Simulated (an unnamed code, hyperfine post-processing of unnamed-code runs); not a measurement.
# Fermi-contact shifts in MgV2O5, part 2 of 2

How far does V shift the 25Mg and 17O resonances of MgV2O5 at 340 K?

DFT, PBEsol+U, plane-wave PAW, default files, collinear spin, scalar-relativistic.

So far: The structure; Saturated spin state.

## 3. Reversing single moments

Above the ordering point the moments are not free: their couplings set the Weiss constant, which scales every shift. Reversing one ion measures these couplings, and shows at once how much of each shift that ion sends.

Contents of input.yaml:

```yaml
crystal:
  lattice:
    - [1.862401, -5.097647, 0.0]
    - [1.862401, 5.097647, 0.0]
    - [0.0, 0.0, 11.210488]
  atoms:
    - { symbol: V, position: [0.7961787147, 0.2038212853, 0.9021492346], spin: -0.7 }
    - { symbol: V, position: [0.2038212853, 0.7961787147, 0.0978507654], spin: 0.7 }
    - { symbol: V, position: [0.2038212853, 0.7961787147, 0.4021492346], spin: 0.7 }
    - { symbol: V, position: [0.7961787147, 0.2038212853, 0.5978507654], spin: 0.7 }
    - { symbol: Mg, position: [0.8940136859, 0.1059863141, 0.25] }
    - { symbol: Mg, position: [0.1059863141, 0.8940136859, 0.75] }
    - { symbol: O, position: [0.047721096, 0.952278904, 0.1293147559] }
    - { symbol: O, position: [0.952278904, 0.047721096, 0.8706852441] }
    - { symbol: O, position: [0.047721096, 0.952278904, 0.3706852441] }
    - { symbol: O, position: [0.952278904, 0.047721096, 0.6293147559] }
    - { symbol: O, position: [0.7655978864, 0.2344021136, 0.424052647] }
    - { symbol: O, position: [0.2344021136, 0.7655978864, 0.575947353] }
    - { symbol: O, position: [0.2344021136, 0.7655978864, 0.924052647] }
    - { symbol: O, position: [0.7655978864, 0.2344021136, 0.075947353] }
    - { symbol: O, position: [0.6945468576, 0.3054531424, 0.75] }
    - { symbol: O, position: [0.3054531424, 0.6945468576, 0.25] }
magnetization:
  spin_polarized: true
kpoints:
  mp_grid: { grid: [6, 6, 2] }
scf:
  lower_state_search: "off"
  occupations: { method: fermi_dirac, width: 0.02 }
hamiltonian:
  xc: pbesol
  hubbard: [{ species: V, l: d, u_eff: 3.25 }]
output:
  efg:
    contact_densities: true
    quadrupole_moments_barn: { V: -0.052, Mg: 0.1994, O: -0.02558 }
  forces: false
```

Command:

```
> dft run input.yaml --threads 4 --pin off --max-ram 8192MiB --backend cpu --events-out ev --progress --plain --runs-dir out
```

Log:

```text
[a pick of lines, long numbers rounded; other set-up, energy and force rows are left out]
[...]
atom   1  V  V_zz =    +7.032875   η = 0.1499   by run symmetry: allowed   C_q = -8.8428 MHz
[...]
atom   2  V  V_zz =    +7.029087   η = 0.1512   by run symmetry: allowed   C_q = -8.8381 MHz
[...]
atom   3  V  V_zz =    +7.004658   η = 0.1639   by run symmetry: allowed   C_q = -8.8073 MHz
[...]
atom   4  V  V_zz =    +7.005184   η = 0.1631   by run symmetry: allowed   C_q = -8.8080 MHz
[...]
atom   5  Mg V_zz =    +0.764037   η = 0.7994   by run symmetry: allowed   C_q = +3.6838 MHz
[...]
atom   6  Mg V_zz =    +0.756805   η = 0.7854   by run symmetry: allowed   C_q = +3.6489 MHz
[...]
atom   7  O  V_zz =    -1.063550   η = 0.7128   by run symmetry: allowed   C_q = +0.6578 MHz
[...]
atom   8  O  V_zz =    -1.052321   η = 0.7211   by run symmetry: allowed   C_q = +0.6509 MHz
[...]
atom   9  O  V_zz =    -1.080863   η = 0.6876   by run symmetry: allowed   C_q = +0.6685 MHz
[...]
atom  10  O  V_zz =    -1.070813   η = 0.6934   by run symmetry: allowed   C_q = +0.6623 MHz
[...]
atom  11  O  V_zz =    -2.906678   η = 0.7882   by run symmetry: allowed   C_q = +1.7978 MHz
[...]
atom  12  O  V_zz =    -2.913151   η = 0.7901   by run symmetry: allowed   C_q = +1.8018 MHz
[...]
atom  13  O  V_zz =    -2.889145   η = 0.7905   by run symmetry: allowed   C_q = +1.7870 MHz
[...]
atom  14  O  V_zz =    -2.886014   η = 0.7904   by run symmetry: allowed   C_q = +1.7851 MHz
[...]
atom  15  O  V_zz =    -4.116792   η = 0.5233   by run symmetry: allowed   C_q = +2.5463 MHz
[...]
atom  16  O  V_zz =    -4.213936   η = 0.5080   by run symmetry: allowed   C_q = +2.6064 MHz
[...]
Occupation matrices written to <dir>
```

Elapsed: 49 s, on 4 threads of Arm Neoverse V2, shared host; peak memory 1.2 GiB; 3.2 min of CPU time.

The parallel state has -20976.3853 eV at zero smearing. Each flip reverses one ion with all its periodic images. It gives an energy and, by half the change of the contact field, the share of that set of ions in each shift at 340 K (ppm; atoms of one site can get unlike shares):

```tsv
atom reversed	energy (eV)	change (meV)	Mg	O(1)	O(2)	O(3)
V1	-20976.3780	7.3	13 / 1430	-1490 / -110 / -40 / -2.9	-1870 / -609 / -0.1 / 114	-568 / -0.7
```

In mean-field theory Θ = ΔE (S + 1) / (6 S k_B): Θ = 42 K. Couplings between an ion and its own images are missing, but in this cell they lie beyond the nearest magnetic neighbours. Θ = 0 is used for the shifts.

## 4. The ladder of functionals

Spin transfer to the ligands hangs on how far the functional delocalises the open shell, so other levels show how much the fields depend on it.

Contact fields (T) with all moments parallel; times on 4 threads of Arm Neoverse V2, shared host.

```tsv
level	moment (μB)	time	Mg	O(1)	O(2)	O(3)
PBEsol +U V 3.25 eV	4.00	32 s	1.46	-0.831	-1.20	-0.573
PBEsol	4.00	21 s	1.88	-0.512	-0.807	-0.321
PBEsol +U V 2 eV	4.00	29 s	1.62	-0.720	-1.04	-0.465
```

## 5. Shifts at temperature

The shift is δ = B · g μB (S + 1) / (3 k_B (T − Θ)) with g = 2; at 340 K and Θ = 0 K one tesla gives 1976 ppm. The anisotropy is a sum over point dipoles on the V ions, scaled alike; on atoms bound to V, spin in their own p shell adds an anisotropy that this leaves out.

```tsv
site	nucleus	δ_iso (ppm)	with the calculated Θ	reduced anisotropy (ppm)	asymmetry
Mg	25Mg	2880	3290	-82	0.54
O(1)	17O	-1640	-1880	857	0.07
O(2)	17O	-2360	-2700	-619	0.76
O(3)	17O	-1130	-1290	573	0.45
```

The reduced anisotropy is δ_zz − δ_iso, with zz the principal value farthest from δ_iso. The Weiss constant adds its own doubt: exchange couplings from semilocal functionals with a U can miss even their sign, and a Θ lower by 100 K would lower every shift by 23 %.

17O MAS at 4.7 T (27.1 MHz), 20 kHz, 340 K; contact and dipolar shift alone, no orbital or quadrupolar part; lines under 1.5 % of the strongest are left out. NMR lines, with heights relative to the strongest:

```tsv
position (ppm)	label	intensity
-3101.4	O(2) -1	5.6
-2379.4	O(1) -1	10
-2364.5	O(2) centre	100
-1868.4	O(3) -1	2.5
-1642.5	O(1) centre	93
-1627.5	O(2) +1	6.1
-1131.5	O(3) centre	51
-905.5	O(1) +1	7.4
-394.5	O(3) +1	2.1
-168.6	O(1) +2	2.1
```

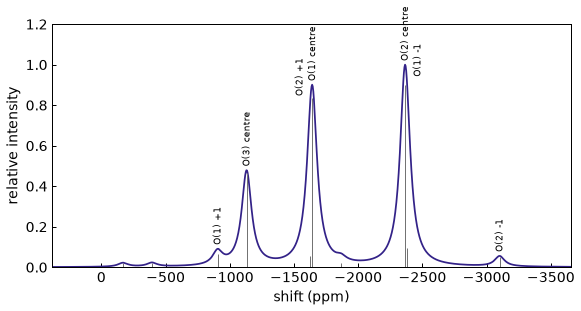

The NMR spectrum, broadened with Lorentzians of width 92 ppm; bars mark the lines.

## 6. What came out

| Property | Result |
| --- | --- |
| spin of V | 0.50 |
| Weiss constant, mean field (rough, not used) | 42 K |
| 25Mg contact shift at 340 K, Θ = 0 K | 2880 ppm |
| 17O contact shift at 340 K, Θ = 0 K | -1640, -2360, -1130 ppm |

At 340 K the V moments shift 25Mg on Mg by 2880 ppm, 17O on O(1) by -1640 ppm, 17O on O(2) by -2360 ppm and 17O on O(3) by -1130 ppm, scaled with a pure Curie law. No measured Weiss constant is at hand, and the one from single flips is too rough to scale with, so the shifts are given for a pure Curie law; each 30 K of Θ would move them by about 9 %. The calculated Θ of 42 K would multiply them by 1.14. Over the levels shown that keep the moment, the field at Mg runs from 1.46 T (PBEsol +U V 3.25 eV) to 1.88 T (PBEsol). 2 further runs of this session (trial settings, or flips that did not finish) are not shown. All this holds only well above the ordering temperature and the strongest exchange, neither of which is computed. The orbital (chemical) shift and the pseudocontact shift from g anisotropy are not included. The moment is taken as spin only; V in this state can carry an orbital part, which tends to lower the real effective moment. For anions bound to the magnetic ion the point-dipole anisotropy lacks the spin in their own p orbitals, and their lines are broad and relax fast. On O(1) total and valence fields differ by over a quarter of the total (by up to 1.6 times the total); that core part hangs on the functional and on the program's treatment of the cores, and where it exceeds the total neither size nor sign of the shift is settled. The dipole sum is for a spherical crystallite; bulk susceptibility, which broadens real lines, and quadrupolar couplings are left out.

[Logs are printed without paths, hosts, clocks, repeated set-up lines and the standing remarks that a program may print on its own settings, such as how far it seeks lower states.]

[Hosts, paths, dates, database ids (printed as entryN), source tags and the programs' standing remarks are cut or masked in the printed files.]
